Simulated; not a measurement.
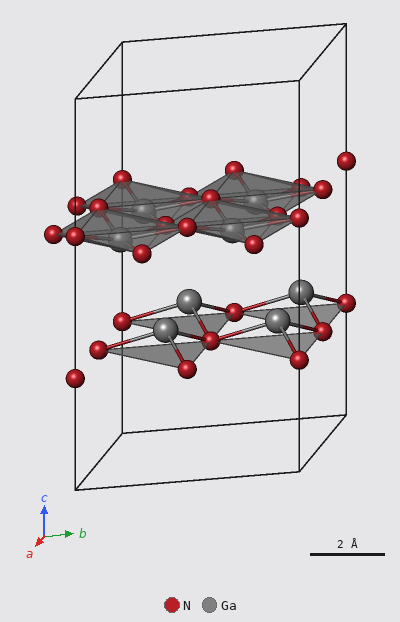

Figure 1. The starting structure (polyhedral view of the 2 × 2 repeat of the cell, with the vacuum cut short, seen slightly off an axis; polyhedra are completed across the faces of the cell). An atom can appear more than once, as a periodic image.

# Ga$_{2}$N$_{3}$: geometry relaxation (part 1 of 3)

The run: geometry relaxation of Ga$_{2}$N$_{3}$ (slab, 5 atoms in the cell). Method and program: DFT PBE, scalar-relativistic, plane waves, PAW, PAW set soft_1, spin-polarised.

The structure derives from a Materials Project entry. The input holds or restrains some coordinates. Forces given for the steps count only the free coordinates. Figures and captions count atoms from 1; the log counts them from 0 in places.

Input:
```yaml
crystal:
  lattice:
    - [3.2165072889, 0.0, 0.0]
    - [-1.6082536444, 2.7855770236, 0.0]
    - [0.0, 0.0, 19.1000974262]
  atoms:
    - { symbol: "N", position: [0.0, 0.0, 0.2094230155] }
    - { symbol: Ga, position: [0.3333333333, 0.6666666667, 0.2437980654] }
    - { symbol: "N", position: [0.3333333333, 0.6666666667, 0.3979088303] }
    - { symbol: Ga, position: [0.6666666667, 0.3333333333, 0.3952208477] }
    - { symbol: "N", position: [1.0, 1.0, 0.4184190541], spin: 3.0 }
basis:
  ecutwfc: 420
kpoints:
  mp_grid: { grid: [9, 9, 1] }
hamiltonian:
  xc: pbe
  pseudopotentials: { kind: paw, paw: { folder: soft_1 } }
scf:
  occupations: { method: gaussian, width: 0.05 }
output:
  forces: true
  eigenvalues: true
  populations: true
magnetization:
  spin_polarized: true
relax:
  adjacent_minimum: "off"
  f_tol: 0.025
  max_steps: 16
  constraints: [{ sites: [0, 1, 2, 3] }, { sites: [4], fix: xy }]
efield:
  axis: 3
  dipole_correction: true
  ramp_width: 0.04
```

Command:
```bash
dft run input.yaml --threads 1 --pin off --max-ram 3072MiB --backend cpu --events-out ev --progress --plain --runs-dir out
```

Log:
```
Engine: dft, aarch64-unknown-linux-gnu
Pseudopotentials: kind: paw
Pseudopotential: N, paw, valence charge 5, recommended cutoff 420 eV (normal), [file]
Pseudopotential: Ga, paw, valence charge 13, recommended cutoff 420 eV (normal), [file]
Functional definition: PBE
  parameter kappa = 0.804
  parameter beta = 0.06672455060314922
  exchange = pbe_x(kappa = kappa, mu = beta*pi^2/3)
  correlation = pbe_c(beta = beta)
Crystal: 5 atoms, lattice volume = 171.134 Å³
Basis set: ecut = 420 eV, 3423 PW (Γ), exchange–correlation on 48×48×256 points (8 copies of the dense FFT grid, shifted against one another)
Bands: 27, of which v1, the nominal top of the filled ones, is band 21 counted from 1 (20 counted from 0)
Symmetry: 6 space group operations
k-points: 12 of 81 (time reversal used)
Non-local potential: N, projectors of the file, l = 0: 2, l = 1: 2, l = 2: 1
Non-local potential: Ga, projectors of the file, l = 0: 2, l = 1: 2, l = 2: 3, l = 3: 1
PAW form: soft (Blöchl's): semilocal exchange-correlation on the pseudo side does not see the compensation charge
PAW one-centre angular grid: N, 110 points (default); XC on 64 Gauss nodes
PAW one-centre angular grid: Ga, 590 points (default); XC on 64 Gauss nodes
Initial density: superposition of atomic densities (neutral atoms: chi_scale 0, normalization atom)
Starting moments: Σ|m| = 3 μB on 1 of 5 sites
Initial wavefunctions: pseudopotential atomic-orbital guess
Functional: x = pbe(κ = 0.804, μ = 0.2195149727645171), c = pbe(β = 0.06672455060314922)
SCF iter   1: F=—  HF=-8711.532551 eV  |F-HF|=—  |Δ(HF+E_count)|=         —  Δρ=5.50e-2 (↑4.79e-2 ↓5.50e-2)  dr2=1.69e1  dr2_m=1.48e0  M=1.377 μB ∫|m|=1.411 μB  β_m=0.30  ethr=3.10e-3  p=-0.000 e·Å  D=-1.63e-6 V/Å  ΔV_dip=0.00 eV  dr2_dipole=5.34e-1  V_vac-E_F(+/−)=8.28/8.28 eV  ⟨swp⟩=7.0  Hψ=3220  notcnv=0
efield: sawtooth ramp at fractional position 0.7939 (placed from the atoms, in the widest stretch of the axis that holds none; the zero of the levels goes with the place), width 0.0400; the density the first Hamiltonian is built on has a dipole p = -0.000 e·Å; the dipole correction subtracts the counter field D = -1.63e-6 V/Å, which shifts the + side's vacuum level by +0.00 eV against the − side's; the planar-averaged density in the ramp window peaks in size at 2.1e-6 e/Å³
preconditioner: auto → none  [insulator: Δε(μ)=0.086 eV  Ē_g=14.900 eV  σ=0.050 eV  W_gap=0.60  n_scr=12 (ndim 8)  ℏωp=18.2 eV  f_vac=0.617  D(μ)=2.73/eV (n_scr^D=10)  ε∞_Penn≈2.5]
SCF iter   2: F=—  HF=-8712.024780 eV  |F-HF|=—  |Δ(HF+E_count)|=   4.92e-1  Δρ=7.35e-2 (↑5.16e-2 ↓7.35e-2)  dr2=1.30e2  dr2_m=1.45e0  M=0.962 μB ∫|m|=1.200 μB  β_m=0.30  ethr=3.10e-3  p=0.302 e·Å  D=3.19e-1 V/Å  ΔV_dip=-6.09 eV  dr2_dipole=3.60e1  V_vac-E_F(+/−)=4.22/10.31 eV  ⟨swp⟩=3.9  Hψ=1666  notcnv=0  defer=47  κ⁻¹=1.0e0(r=1)
preconditioner: auto → LDOS  [metal: Δε(μ)=0.012 eV  Ē_g=15.155 eV  σ=0.050 eV  W_gap=0.13  n_scr=12 (ndim 8)  ℏωp=18.2 eV  f_vac=0.625  D(μ)=5.37/eV (n_scr^D=44)]
spin=Collinear: LDOS preconditioning applied to the charge; magnetization (m = ρ↑ − ρ↓) channel mixes plain (no charge-response kernel on spin).
SCF iter   3: F=—  HF=-8710.359297 eV  |F-HF|=—  |Δ(HF+E_count)|=    1.67e0  Δρ=3.69e-2 (↑2.91e-2 ↓3.69e-2)  dr2=7.11e0  dr2_m=6.73e-1  M=0.877 μB ∫|m|=0.909 μB  β_m=0.30  ethr=3.10e-3  p=0.080 e·Å  D=8.48e-2 V/Å  ΔV_dip=-1.62 eV  dr2_dipole=1.56e-1  V_vac-E_F(+/−)=6.82/8.44 eV  ⟨swp⟩=3.1  Hψ=1541  notcnv=0  defer=48  κ⁻¹=2.2e-3(r=2)
SCF iter   4: F=—  HF=-8709.029683 eV  |F-HF|=—  |Δ(HF+E_count)|=    1.33e0  Δρ=1.78e-2 (↑1.77e-2 ↓1.78e-2)  dr2=3.62e-1  dr2_m=4.26e-1  M=0.856 μB ∫|m|=0.877 μB  β_m=0.30  ethr=3.10e-3  p=0.160 e·Å  D=1.70e-1 V/Å  ΔV_dip=-3.24 eV  dr2_dipole=7.70e-2  V_vac-E_F(+/−)=4.55/7.79 eV  ⟨swp⟩=3.0  Hψ=1524  notcnv=0  defer=50  κ⁻¹=5.6e-4(r=3)
SCF iter   5: F=—  HF=-8709.155799 eV  |F-HF|=—  |Δ(HF+E_count)|=   1.26e-1  Δρ=1.43e-2 (↑1.39e-2 ↓1.43e-2)  dr2=6.11e-2  dr2_m=2.85e-1  M=0.755 μB ∫|m|=0.775 μB  β_m=0.30  ethr=8.84e-4  p=0.138 e·Å  D=1.46e-1 V/Å  ΔV_dip=-2.79 eV  dr2_dipole=3.61e-3  V_vac-E_F(+/−)=4.66/7.45 eV  ⟨swp⟩=2.1  Hψ=923  notcnv=0  defer=49  κ⁻¹=4.5e-5(r=4)
SCF iter   6: F=—  HF=-8709.263917 eV  |F-HF|=—  |Δ(HF+E_count)|=   1.08e-1  Δρ=1.19e-2 (↑1.19e-2 ↓1.16e-2)  dr2=5.07e-3  dr2_m=2.15e-1  M=0.610 μB ∫|m|=0.634 μB  β_m=0.30  ethr=1.49e-4  p=0.116 e·Å  D=1.22e-1 V/Å  ΔV_dip=-2.33 eV  dr2_dipole=1.65e-4  V_vac-E_F(+/−)=4.55/6.89 eV  ⟨swp⟩=2.5  Hψ=1023  notcnv=0  defer=49  κ⁻¹=1.8e-6(r=5)
SCF iter   7: F=—  HF=-8709.331387 eV  |F-HF|=—  |Δ(HF+E_count)|=   6.75e-2  Δρ=1.08e-2 (↑1.07e-2 ↓1.08e-2)  dr2=5.41e-3  dr2_m=1.80e-1  M=0.444 μB ∫|m|=0.479 μB  β_m=0.30  ethr=1.24e-5  p=0.110 e·Å  D=1.16e-1 V/Å  ΔV_dip=-2.22 eV  dr2_dipole=2.65e-4  V_vac-E_F(+/−)=4.65/6.87 eV  ⟨swp⟩=2.5  Hψ=1194  notcnv=0  defer=49  κ⁻¹=5.7e-7(r=6)
SCF iter   8: F=—  HF=-8709.380711 eV  |F-HF|=—  |Δ(HF+E_count)|=   4.93e-2  Δρ=8.51e-3 (↑8.24e-3 ↓8.51e-3)  dr2=2.63e-3  dr2_m=1.09e-1  M=0.427 μB ∫|m|=0.453 μB  β_m=0.30  ethr=1.24e-5  p=0.109 e·Å  D=1.15e-1 V/Å  ΔV_dip=-2.20 eV  dr2_dipole=8.92e-6  V_vac-E_F(+/−)=4.72/6.92 eV  ⟨swp⟩=2.0  Hψ=1069  notcnv=0  defer=49  κ⁻¹=4.0e-7(r=7)
SCF iter   9: F=—  HF=-8709.410497 eV  |F-HF|=—  |Δ(HF+E_count)|=   2.98e-2  Δρ=7.14e-3 (↑6.71e-3 ↓7.14e-3)  dr2=2.65e-3  dr2_m=7.43e-2  M=0.379 μB ∫|m|=0.402 μB  β_m=0.64  ethr=6.41e-6  p=0.107 e·Å  D=1.14e-1 V/Å  ΔV_dip=-2.17 eV  dr2_dipole=8.56e-5  V_vac-E_F(+/−)=4.77/6.94 eV  ⟨swp⟩=2.0  Hψ=1196  notcnv=0  defer=49
Mixer restart at iter 9: flushing history
spin-set hold released at iteration 9 (site moments contracting): the magnetisation degrees of freedom join the quasi-Newton model from the next iteration; the mixer history was flushed
SCF iter  10: F=—  HF=-8709.446227 eV  |F-HF|=—  |Δ(HF+E_count)|=   3.57e-2  Δρ=5.04e-3 (↑4.47e-3 ↓5.04e-3)  dr2=6.57e-3  dr2_m=3.34e-2  M=0.267 μB ∫|m|=0.289 μB  β_m=0.65  ethr=6.41e-6  p=0.107 e·Å  D=1.13e-1 V/Å  ΔV_dip=-2.17 eV  dr2_dipole=6.70e-4  V_vac-E_F(+/−)=4.80/6.96 eV  ⟨swp⟩=2.2  Hψ=1208  notcnv=0  defer=48
density mixer auto → msr1: a metal under ldos (density of states about μ 0.79 of a free-electron gas's, 12 screened modes)
SCF iter  11: F=—  HF=-8709.474258 eV  |F-HF|=—  |Δ(HF+E_count)|=   2.80e-2  Δρ=1.16e-3 (↑1.16e-3 ↓1.07e-3)  dr2=2.53e-2  dr2_m=5.32e-4  M=0.082 μB ∫|m|=0.089 μB  β_m=0.76  ethr=6.41e-6  p=0.104 e·Å  D=1.10e-1 V/Å  ΔV_dip=-2.10 eV  dr2_dipole=6.56e-3  V_vac-E_F(+/−)=4.96/7.06 eV  ⟨swp⟩=3.1  Hψ=1470  notcnv=0  defer=47
SCF iter  12: F=—  HF=-8709.474971 eV  |F-HF|=—  |Δ(HF+E_count)|=   7.13e-4  Δρ=6.88e-4 (↑6.01e-4 ↓6.88e-4)  dr2=2.26e-3  dr2_m=2.47e-4  M=0.089 μB ∫|m|=0.093 μB  β_m=0.88  ethr=6.41e-6  p=0.102 e·Å  D=1.08e-1 V/Å  ΔV_dip=-2.05 eV  dr2_dipole=2.32e-4  V_vac-E_F(+/−)=4.98/7.03 eV  ⟨swp⟩=2.0  Hψ=1051  notcnv=0  defer=48
SCF iter  13: F=—  HF=-8709.475346 eV  |F-HF|=—  |Δ(HF+E_count)|=   3.75e-4  Δρ=3.53e-4 (↑3.33e-4 ↓3.53e-4)  dr2=4.53e-4  dr2_m=7.12e-5  M=0.075 μB ∫|m|=0.078 μB  β_m=0.92  ethr=5.51e-6  p=0.099 e·Å  D=1.05e-1 V/Å  ΔV_dip=-2.01 eV  dr2_dipole=8.28e-7  V_vac-E_F(+/−)=5.00/7.01 eV  ⟨swp⟩=2.4  Hψ=965  notcnv=0  defer=49
SCF iter  14: F=—  HF=-8709.475588 eV  |F-HF|=—  |Δ(HF+E_count)|=   2.42e-4  Δρ=2.28e-4 (↑2.07e-4 ↓2.28e-4)  dr2=2.61e-4  dr2_m=2.85e-5  M=0.062 μB ∫|m|=0.065 μB  β_m=0.77  ethr=1.11e-6  p=0.099 e·Å  D=1.04e-1 V/Å  ΔV_dip=-1.99 eV  dr2_dipole=7.81e-6  V_vac-E_F(+/−)=5.01/7.00 eV  ⟨swp⟩=2.0  Hψ=1128  notcnv=0  defer=49
SCF iter  15: F=—  HF=-8709.475578 eV  |F-HF|=—  |Δ(HF+E_count)|=   1.02e-5  Δρ=1.23e-4 (↑1.03e-4 ↓1.23e-4)  dr2=2.75e-5  dr2_m=1.49e-5  M=0.053 μB ∫|m|=0.055 μB  β_m=0.82  ethr=6.38e-7  p=0.098 e·Å  D=1.04e-1 V/Å  ΔV_dip=-1.99 eV  dr2_dipole=3.25e-6  V_vac-E_F(+/−)=5.02/7.01 eV  ⟨swp⟩=2.0  Hψ=1112  notcnv=0  defer=49
SCF iter  16: F=—  HF=-8709.475612 eV  |F-HF|=—  |Δ(HF+E_count)|=   3.41e-5  Δρ=7.86e-5 (↑7.86e-5 ↓6.43e-5)  dr2=2.71e-6  dr2_m=7.52e-6  M=0.042 μB ∫|m|=0.045 μB  β_m=0.91  ethr=3.81e-8  p=0.098 e·Å  D=1.04e-1 V/Å  ΔV_dip=-1.98 eV  dr2_dipole=3.22e-8  V_vac-E_F(+/−)=5.03/7.01 eV  ⟨swp⟩=13.6  Hψ=3708  notcnv=0
SCF iter  17: F=—  HF=-8709.475624 eV  |F-HF|=—  |Δ(HF+E_count)|=   1.21e-5  Δρ=6.17e-5 (↑6.17e-5 ↓5.32e-5)  dr2=1.37e-6  dr2_m=4.89e-6  M=0.036 μB ∫|m|=0.038 μB  β_m=0.95  ethr=6.62e-9  p=0.098 e·Å  D=1.04e-1 V/Å  ΔV_dip=-1.98 eV  dr2_dipole=6.91e-8  V_vac-E_F(+/−)=5.03/7.01 eV  ⟨swp⟩=6.7  Hψ=2731  notcnv=0
SCF iter  18: F=—  HF=-8709.475636 eV  |F-HF|=—  |Δ(HF+E_count)|=   1.22e-5  Δρ=4.57e-5 (↑4.57e-5 ↓4.27e-5)  dr2=1.66e-6  dr2_m=2.83e-6  M=0.029 μB ∫|m|=0.031 μB  β_m=0.60  ethr=3.34e-9  p=0.098 e·Å  D=1.04e-1 V/Å  ΔV_dip=-1.98 eV  dr2_dipole=1.86e-7  V_vac-E_F(+/−)=5.03/7.01 eV  ⟨swp⟩=7.8  Hψ=2798  notcnv=0
SCF iter  19: F=—  HF=-8709.475647 eV  |F-HF|=—  |Δ(HF+E_count)|=   1.08e-5  Δρ=2.79e-5 (↑2.79e-5 ↓2.61e-5)  dr2=9.40e-7  dr2_m=9.40e-7  M=0.017 μB ∫|m|=0.018 μB  β_m=0.79  ethr=3.34e-9  p=0.098 e·Å  D=1.03e-1 V/Å  ΔV_dip=-1.98 eV  dr2_dipole=5.73e-8  V_vac-E_F(+/−)=5.03/7.01 eV  ⟨swp⟩=7.2  Hψ=2835  notcnv=0
SCF iter  20: F=—  HF=-8709.475653 eV  |F-HF|=—  |Δ(HF+E_count)|=   6.48e-6  Δρ=1.39e-5 (↑1.39e-5 ↓1.39e-5)  dr2=1.39e-6  dr2_m=9.35e-8  M=0.003 μB ∫|m|=0.003 μB  β_m=0.75  ethr=2.29e-9  p=0.098 e·Å  D=1.03e-1 V/Å  ΔV_dip=-1.97 eV  dr2_dipole=3.40e-7  V_vac-E_F(+/−)=5.03/7.01 eV  ⟨swp⟩=7.8  Hψ=2911  notcnv=0
SCF iter  21: F=—  HF=-8709.475653 eV  |F-HF|=—  |Δ(HF+E_count)|=   4.72e-8  Δρ=5.44e-6 (↑5.12e-6 ↓5.44e-6)  dr2=1.96e-7  dr2_m=2.39e-8  M=0.000 μB ∫|m|=0.001 μB  β_m=0.87  ethr=2.29e-9  p=0.098 e·Å  D=1.03e-1 V/Å  ΔV_dip=-1.98 eV  dr2_dipole=5.92e-8  V_vac-E_F(+/−)=5.03/7.01 eV  ⟨swp⟩=4.9  Hψ=2279  notcnv=0
SCF iter  22: F=-8709.475654 eV  HF=-8709.475654 eV  |F-HF|=4.95e-8  |Δ(HF+E_count)|=   1.81e-7  Δρ=2.71e-6 (↑2.71e-6 ↓2.15e-6)  dr2=2.40e-8  dr2_m=1.75e-9  M=0.000 μB ∫|m|=0.000 μB  ethr=4.79e-10  p=0.098 e·Å  D=1.03e-1 V/Å  ΔV_dip=-1.98 eV  dr2_dipole=1.58e-9  V_vac-E_F(+/−)=5.03/7.01 eV  ⟨swp⟩=4.3  Hψ=1640  notcnv=0
WARN: the starting moments were not kept: the SCF closed with an absolute magnetisation of 1.6e-4 μB, where they sum to 3 μB in size (1 site). That is at most 0.1 of that sum. Measured as dr2_m measures the in/out step, that magnetisation stands 6.6e-9 eV from none, at or under the dr2_threshold of 1.6e-5 eV: it is no larger than a step whose dr2_m would equal this threshold. The system may hold no moment; this SCF shows only that its start led to no more than that. To try another start: raise the starting moments (crystal.atoms[].spin, magnetization.per_species, magnetization.initial_magnetization, or on a non-collinear deck that types none of these the spinor_matrix: blocks that start its atoms; where the total moment is fixed, keep their sum and leave initial_magnetization as it is; typed ones take the place of any that the run laid by itself, positive ones on a crystal's lanthanoids without a Hubbard term where scf.initial_density.shell_occupations: [] is typed) or, if the notice of its spin-set hold's release reads "site moments contracting" or "site moments show no strong build", lengthen the hold (scf.mixing.spin_hold: { on: { confirm: 4 } }). Each may lead to a state that holds a moment. A second SCF, from the converged charge density, with the starting moments and any scf.initial_density.shell_occupations laid on it anew, would have followed, and was not run: the deck does not ask for one (magnetization.retry_lost_moments is false, the default). To let it run, set magnetization.retry_lost_moments: true and run the deck again, where that key's refused combinations let it; where memory then withholds it, that run's warning says so.
SCF 1 converged in 22 iterations: F = -8709.475654 eV  dr2 = 2.40e-8
  greatest PAW one-centre occupation: 0.996 electrons in one spin orbital (limit 2), on the Ga atom at site 3 (counted from 0), in its partial waves of l = 2
relax step   1: F+E_penalty+E_count = -8709.47565359 eV  Δ(F+E_penalty+E_count) = +0.000e0 eV  max|allowed force component| = 2.903e0 eV/Å  Δτ_max = 0.0000 Å  (22 SCF iters, dr2 threshold 1.56e-5 eV, accepted)
Initial density: handed on by an earlier stage of this run
Starting moments: Σ|m| = 3 μB on 1 of 5 sites; this step starts from the density that it was given
Initial wavefunctions: those handed on with the density
iter 1 solved again at ethr=3.09e-4 eV; its pass at ethr=3.10e-3 eV (dr2=1.27e-1 eV) is discarded
```

Timing: the PBE relaxation behind this (5 atoms in its input) took 7.8 min of wall time on one thread of Arm Neoverse N1, with a peak memory of 0.52 GiB. The host was shared with other jobs. The program was a development build.
